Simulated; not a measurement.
## Single-point calculation, with input and output: WS2

- system: WS2 (P-1, 12 atoms in the cell)
- method: DFT PBE, scalar-relativistic, plane waves, PAW, PAW set soft_1, no spin polarisation

The structure derives from a Materials Project entry. Figures and captions count atoms from 1; the log counts them from 0 in places.

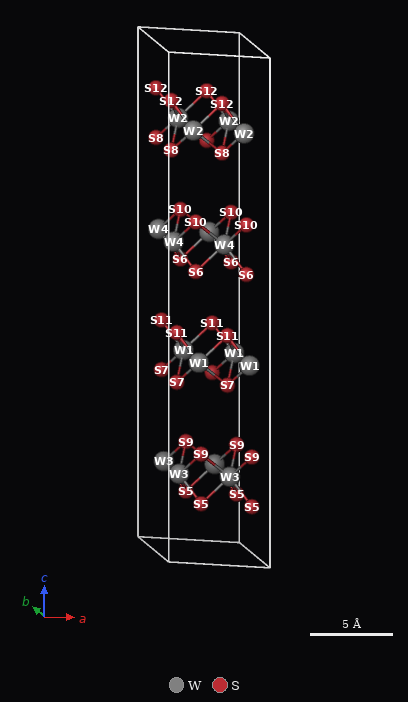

The structure as given in the input (ball-and-stick view of the 2 × 2 repeat of the cell, with the vacuum cut short, seen slightly off an axis; atoms are numbered from 1 in the order of the input).

**Results in brief**

| quantity | value |
| --- | --- |
| outcome | converged |
| space group (tolerance 0.01 Å) | P-1 (2) |
| electrons treated | 104 |
| free energy | −48770.1497 eV |
| Fermi energy | 6.003 eV |
| gap on the k-point mesh | 1.65 eV |
| pressure | −0.01 GPa |
| largest force (length of the vector) | 0.002 eV/Å |
| hardware | 4 threads of Arm Neoverse N1, 98 GiB of memory available, shared host |
| wall time | 69 s (CPU time 4.5 min) |
| peak memory | 1.5 GiB |

**Notes**

The program warns: the exchange-correlation potential is rough where the density is thin. Spin–orbit coupling is left out, which matters for W.

**Input file**
```yaml
crystal:
  lattice:
    - [3.1879684908, 0.0, 0.0]
    - [-1.5939842454, 2.7608616995, 0.0]
    - [0.0, 0.0, 37.7502763483]
  atoms:
    - { symbol: W, position: [0.705286768, 0.3616052097, 0.4023825027] }
    - { symbol: W, position: [0.5677141738, 0.260895081, 0.793461495] }
    - { symbol: W, position: [0.4322858262, 0.739104919, 0.206538505] }
    - { symbol: W, position: [0.294713232, 0.6383947903, 0.5976174973] }
    - { symbol: S, position: [0.7656231196, 0.4057744846, 0.1649198989] }
    - { symbol: S, position: [0.6280605081, 0.3050716638, 0.556000309] }
    - { symbol: S, position: [0.371965959, 0.6949477115, 0.3607651434] }
    - { symbol: S, position: [0.234387888, 0.5942335735, 0.7518415218] }
    - { symbol: S, position: [0.765612112, 0.4057664265, 0.2481584782] }
    - { symbol: S, position: [0.628034041, 0.3050522885, 0.6392348566] }
    - { symbol: S, position: [0.3719394919, 0.6949283362, 0.443999691] }
    - { symbol: S, position: [0.2343768804, 0.5942255154, 0.8350801011] }
basis:
  ecutwfc: 420
kpoints:
  mp_grid: { grid: [12, 12, 1] }
hamiltonian:
  xc: pbe
  pseudopotentials: { kind: paw, paw: { folder: soft_1 } }
scf:
  occupations: { method: gaussian, width: 0.05 }
output:
  forces: true
  stress: true
  eigenvalues: true
  write_density: true
  write_potential: true
  elf: true
  volumetric_format: npy
```

Run as:
```bash
dft run input.yaml --threads 4 --pin off --max-ram 8192MiB --backend cpu --events-out ev --progress --plain --runs-dir out
```

**Output**
```
Engine: dft, aarch64-unknown-linux-gnu
Pseudopotentials: kind: paw
Pseudopotential: W, paw, valence charge 14, recommended cutoff 420 eV (normal), [file]
Pseudopotential: S, paw, valence charge 6, recommended cutoff 420 eV (normal), [file]
Functional definition: PBE
  parameter kappa = 0.804
  parameter beta = 0.06672455060314922
  exchange = pbe_x(kappa = kappa, mu = beta*pi^2/3)
  correlation = pbe_c(beta = beta)
Crystal: 12 atoms, lattice volume = 332.261 Å³
Basis set: ecut = 420 eV, 6547 PW (Γ), exchange–correlation on 48×48×512 points (8 copies of the dense FFT grid, shifted against one another)
Bands: 64, of which v1, the nominal top of the filled ones, is band 52 counted from 1 (51 counted from 0)
Symmetry: 2 space group operations
Space group: P-1 (ITA 2), of the structure as read, at distance tolerance 6.9e-5 Å
k-points: 74 of 144
Non-local potential: W, projectors of the file, l = 0: 3, l = 1: 2, l = 2: 2, l = 3: 1
Non-local potential: S, projectors of the file, l = 0: 2, l = 1: 2, l = 2: 1
PAW form: soft (Blöchl's): semilocal exchange-correlation on the pseudo side does not see the compensation charge
PAW one-centre angular grid: W, 590 points (default); XC on 64 Gauss nodes
PAW one-centre angular grid: S, 110 points (default); XC on 64 Gauss nodes
Initial density: superposition of atomic densities (neutral atoms: chi_scale 0, normalization atom)
Initial wavefunctions: pseudopotential atomic-orbital guess
Functional: x = pbe(κ = 0.804, μ = 0.2195149727645171), c = pbe(β = 0.06672455060314922)
SCF iter   1: F=—  HF=-48771.813778 eV  |F-HF|=—  |Δ(HF+E_count)|=         —  Δρ=3.85e-2  dr2=5.62e0  ethr=3.10e-3  ⟨swp⟩=7.8  Hψ=23169  notcnv=0
preconditioner: auto → Resta (q_TF=auto, 2.248 Å⁻¹)  ε∞=5.0  [insulator: Δε(μ)=1.580 eV  Ē_g=8.644 eV  σ=0.050 eV  W_gap=1.00  n_scr=26 (ndim 8)  ℏωp=17.3 eV  f_vac=0.321  D(μ)=0.00/eV (n_scr^D=0)  ε∞_Penn≈5.0  vacuum switching on, ρ_ref=5.4e-3 e/Å³]
SCF iter   2: F=—  HF=-48770.481827 eV  |F-HF|=—  |Δ(HF+E_count)|=    1.33e0  Δρ=1.70e-2  dr2=1.58e0  ethr=3.10e-3  ⟨swp⟩=3.0  Hψ=8465  notcnv=0  defer=436
SCF iter   3: F=—  HF=-48770.200138 eV  |F-HF|=—  |Δ(HF+E_count)|=   2.82e-1  Δρ=9.03e-3  dr2=2.72e-1  ethr=1.52e-3  ⟨swp⟩=2.4  Hψ=6590  notcnv=0  defer=436
SCF iter   4: F=—  HF=-48770.148635 eV  |F-HF|=—  |Δ(HF+E_count)|=   5.15e-2  Δρ=1.73e-3  dr2=2.23e-2  ethr=2.62e-4  ⟨swp⟩=3.1  Hψ=8730  notcnv=0  defer=436
SCF iter   5: F=—  HF=-48770.149546 eV  |F-HF|=—  |Δ(HF+E_count)|=   9.11e-4  Δρ=4.49e-4  dr2=1.40e-3  ethr=2.14e-5  ⟨swp⟩=2.1  Hψ=6934  notcnv=0  defer=436
SCF iter   6: F=—  HF=-48770.149946 eV  |F-HF|=—  |Δ(HF+E_count)|=   4.00e-4  Δρ=2.62e-4  dr2=1.63e-3  ethr=1.35e-6  ⟨swp⟩=2.7  Hψ=8583  notcnv=0  defer=442
SCF iter   7: F=—  HF=-48770.149806 eV  |F-HF|=—  |Δ(HF+E_count)|=   1.40e-4  Δρ=1.02e-4  dr2=8.07e-5  ethr=1.35e-6  ⟨swp⟩=1.9  Hψ=5775  notcnv=0  defer=442
SCF iter   8: F=—  HF=-48770.149695 eV  |F-HF|=—  |Δ(HF+E_count)|=   1.11e-4  Δρ=1.85e-5  dr2=2.36e-6  ethr=7.76e-8  ⟨swp⟩=2.3  Hψ=7088  notcnv=0  defer=442
SCF iter   9: F=—  HF=-48770.149696 eV  |F-HF|=—  |Δ(HF+E_count)|=   4.59e-7  Δρ=8.53e-6  dr2=6.38e-7  ethr=2.27e-9  ⟨swp⟩=2.6  Hψ=7686  notcnv=0  defer=442
SCF iter  10: F=-48770.149696 eV  HF=-48770.149696 eV  |F-HF|=6.83e-8  |Δ(HF+E_count)|=   6.41e-8  Δρ=3.48e-6  dr2=9.44e-8  ethr=9.62e-11  ⟨swp⟩=18.9  Hψ=45237  notcnv=0
SCF 1 converged in 10 iterations: F = -48770.149696 eV  dr2 = 9.44e-8
  greatest PAW one-centre occupation: 0.999 electrons in one spin orbital (limit 2), on the W atom at site 3 (counted from 0), in its partial waves of l = 0
```

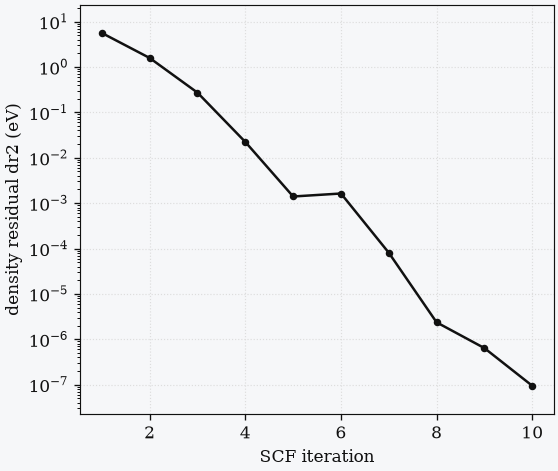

Convergence of the self-consistent field: density residual dr2 against the SCF iteration. The residual falls almost steadily, with no more than small rises.

```
WARN: The output density's exchange-correlation potential varies sharply where the density is thin. Do not read a vacuum level from v_tot or v_xc, or from such a field of the output density. On a cell that repeats whose density bears no net charge and no dipole along the vacuum's axis use v_es (v_loc + v_h of the components); under efield.dipole_correction with no amplitude use v_es + v_field, which holds any external_charges[].barrier, or the levels of the report's work_function block, which leave it out; under a non-zero efield.amplitude the vacuum is tilted and has no level; on a cell that repeats and bears such a dipole with no correction it is tilted too, and efield.dipole_correction with no amplitude gives each side of its ramp a level where efield: is served; in a cell that repeats whose density bears a net charge (total_charge, or a fill off its count) it is curved and has none; of a slab under crystal.periodic whose density bears no net charge use v_es, which has a level on each side, short of where the two are joined; of another it falls or rises all the way out and has none; of a slab beside external_charges read slab_vacuum_level instead, which it has where they leave it neutral. The grid or the basis barely resolves most such structure, and the values can differ between equally converged runs; as a rule a tighter scf.convergence.dr2_threshold does not remove it. Where the density itself ripples (under the LDA too) a higher basis.ecutwfc lessens it. The files hold the spikes' plane waves up to the density's cutoff. Files: v_tot_of_output_density and the like, and their columns of v_z.tsv (output.write_potential); v_xc_of_output_density and the like, and their columns of v_comp_z.tsv (output.write_potential_components). Measured: with its Gaussian average of σ = 0.25 Å subtracted twice, the exchange-correlation potential is over 0.1 eV at 50 of the grid points where the equally averaged density (valence and model cores) is under 1e-3 e/Å³, and 0.249 eV at the most among them, at an averaged density of 6.4e-8 e/Å³. See output.write_potential in the manual, Limitations
SCF converged after 10 iterations
Free energy (F): -48770.149696 eV
Harris-Foulkes:  -48770.149696 eV  (|F-HF|=6.83e-8)
Internal energy: -48770.149696 eV  (E = F + TS)
E sigma→0 (E₀):  -48770.149696 eV
Fermi energy:    6.002670 eV
--- Per-component energies (eV) ---
  E_band       = -1372.511408
  E_kinetic    = 2531.460403
  E_local      = -48870.523616  (includes V_loc(G=0)·N_el)
  E_nonlocal   = 174.940549
  E_hartree    = 23551.439820
  E_xc         = -1781.597352
  E_vxc        = -1586.736022  (∫ρ·V_xc dr)
  E_paw        = -39178.376242  (= ΣΔE_a)
  E_vpaw       = -724.525985  (= ΣTr[D̂ρ^β])
  E_aug_tail   = 0.000618  (compensation charges beyond the density's cutoff)
  E_ewald      = 14802.506124
  E_smearing   = -0.000000  (= −TS)
  E_closure    = -0.000000  (closes the sum)
  Σ components = -48770.149696   (vs F -48770.149696, Δ=0.00e0)
--- Forces (eV/Å), atoms counted from 1 ---
  atom   1  W     -0.00003926    -0.00010022    -0.00024810
  atom   2  W      0.00028595     0.00026384     0.00072508
  atom   3  W     -0.00028595    -0.00026384    -0.00072508
  atom   4  W      0.00003926     0.00010022     0.00024810
  atom   5  S     -0.00004761    -0.00004732     0.00198960
  atom   6  S     -0.00002774     0.00000895     0.00068390
  atom   7  S     -0.00000351    -0.00002346     0.00047314
  atom   8  S      0.00006239     0.00004272     0.00213409
  atom   9  S     -0.00006239    -0.00004272    -0.00213409
  atom  10  S      0.00000351     0.00002346    -0.00047314
  atom  11  S      0.00002774    -0.00000895    -0.00068390
  atom  12  S      0.00004761     0.00004732    -0.00198960
  max |Σ_I F_I| component: 1.36e-20 eV/Å
--- Stress (GPa, compression-positive) ---
       -0.010306      -0.000091       0.004304
       -0.000091      -0.010359       0.004277
        0.004304       0.004277       0.002551
  P = ⅓ Tr σ = -0.0060 GPa (-0.060 kbar)
--- Band table (eV; the first three rows and the last of 74) ---
  k-point 0: bands = ["-68.9662", "-68.9662", "-68.9659", "-68.9659", "-33.2088", "-33.2088", "-33.2085", "-33.2084", "-33.0609", "-33.0609", "-33.0609", "-33.0609", "-33.0606", "-33.0606", "-33.0606", "-33.0606", "-9.7120", "-9.7071", "-9.7019", "-9.6977", "-8.0938", "-8.0838", "-8.0726", "-8.0633", "-1.3596", "-1.3163", "-1.2653", "-1.2219", "2.1814", "2.1815", "2.1816", "2.1819", "2.1825", "2.1825", "2.1826", "2.1826", "2.6866", "2.8276", "3.0061", "3.1692", "3.4045", "3.4047", "3.4053", "3.4057", "3.4063", "3.4066", "3.4068", "3.4068", "4.8274", "4.9453", "5.0763", "5.1780", "7.8936", "7.8937", "7.8945", "7.8951", "7.8954", "7.8957", "7.8960", "7.8961", "8.0388", "8.0392", "8.0412", "8.0430"]
  k-point 1: bands = ["-68.9651", "-68.9651", "-68.9648", "-68.9648", "-33.2048", "-33.2048", "-33.2044", "-33.2044", "-33.0833", "-33.0833", "-33.0830", "-33.0830", "-33.0662", "-33.0662", "-33.0658", "-33.0658", "-9.5986", "-9.5937", "-9.5885", "-9.5844", "-8.0517", "-8.0420", "-8.0312", "-8.0222", "-1.2236", "-1.1803", "-1.1293", "-1.0858", "1.8850", "1.8857", "1.8864", "1.8865", "2.2923", "2.2927", "2.2936", "2.2936", "2.3742", "2.4666", "2.5702", "2.6510", "3.2265", "3.2274", "3.2286", "3.2290", "3.5307", "3.5727", "3.6388", "3.7119", "4.7947", "4.8939", "5.0016", "5.0828", "7.7248", "7.7466", "7.7718", "7.7913", "7.7915", "7.8196", "7.8280", "7.8415", "7.9373", "7.9406", "7.9458", "7.9489"]
  k-point 2: bands = ["-68.9621", "-68.9621", "-68.9618", "-68.9618", "-33.1938", "-33.1938", "-33.1934", "-33.1934", "-33.1441", "-33.1441", "-33.1437", "-33.1437", "-33.0804", "-33.0804", "-33.0800", "-33.0800", "-9.2758", "-9.2709", "-9.2658", "-9.2617", "-7.9320", "-7.9233", "-7.9136", "-7.9056", "-0.8558", "-0.8134", "-0.7632", "-0.7203", "1.1975", "1.1991", "1.2008", "1.2018", "1.7929", "1.8478", "1.9077", "1.9545", "2.5977", "2.5985", "2.5995", "2.5997", "2.8107", "2.8119", "2.8131", "2.8137", "3.5173", "3.5775", "3.6594", "3.7379", "4.5971", "4.6467", "4.6985", "4.7353", "7.2542", "7.3301", "7.4327", "7.5330", "7.7178", "7.7222", "7.7279", "7.7320", "7.7694", "7.8139", "7.8565", "7.8847"]
  k-point 73: bands = ["-68.9499", "-68.9499", "-68.9496", "-68.9496", "-33.3866", "-33.3866", "-33.3862", "-33.3862", "-33.1484", "-33.1484", "-33.1481", "-33.1481", "-33.1381", "-33.1381", "-33.1377", "-33.1377", "-7.6097", "-7.6077", "-7.6051", "-7.6038", "-7.3449", "-7.3431", "-7.3404", "-7.3392", "-1.4344", "-1.4272", "-1.4193", "-1.4127", "-0.0951", "-0.0874", "-0.0806", "-0.0734", "0.5966", "0.6188", "0.6462", "0.6664", "1.6278", "1.6294", "1.6309", "1.6318", "2.8965", "2.9057", "2.9057", "2.9102", "3.7444", "3.7479", "3.7519", "3.7548", "4.0993", "4.1059", "4.1074", "4.1114", "7.8537", "7.8549", "7.8561", "7.8569", "8.2767", "8.2925", "8.3129", "8.3266", "8.9441", "9.0077", "9.0802", "9.1540"]
```

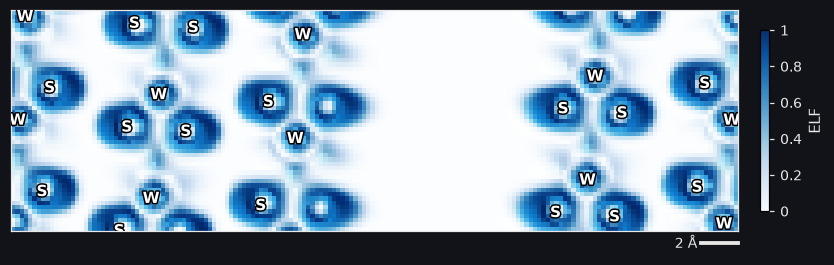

ELF on the (111) plane of the conventional cell. The section cuts through W and S sites. W–S (2.42 Å): the ELF is about 0.50 at the midpoint. The strong features right at W lie inside the PAW spheres (semicore, d or f shells) and say nothing about bonding. The fields are those of the smooth PAW valence density.

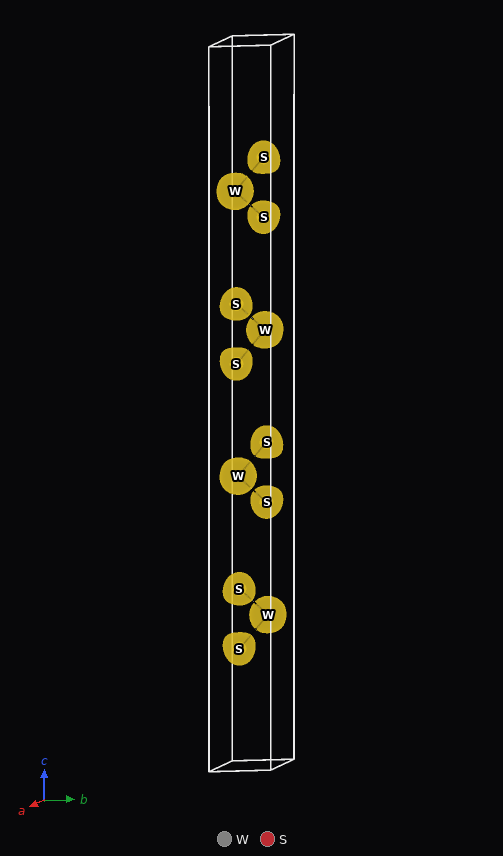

Isosurface of the valence charge density (pseudo) at 0.8 e/Å³ (yellow), seen slightly off an axis. Sticks mark near contacts. The outline is the cell set on symmetry axes. At this value the density breaks into separate islands; it holds about 55 % of the electrons treated as valence (semicore included). It is pinched off along the W–S (2.42 Å) contacts. On the grid the lowest density along these lines, outside the cores, is 0.62 e/Å³ (W–S, 2.42 Å).
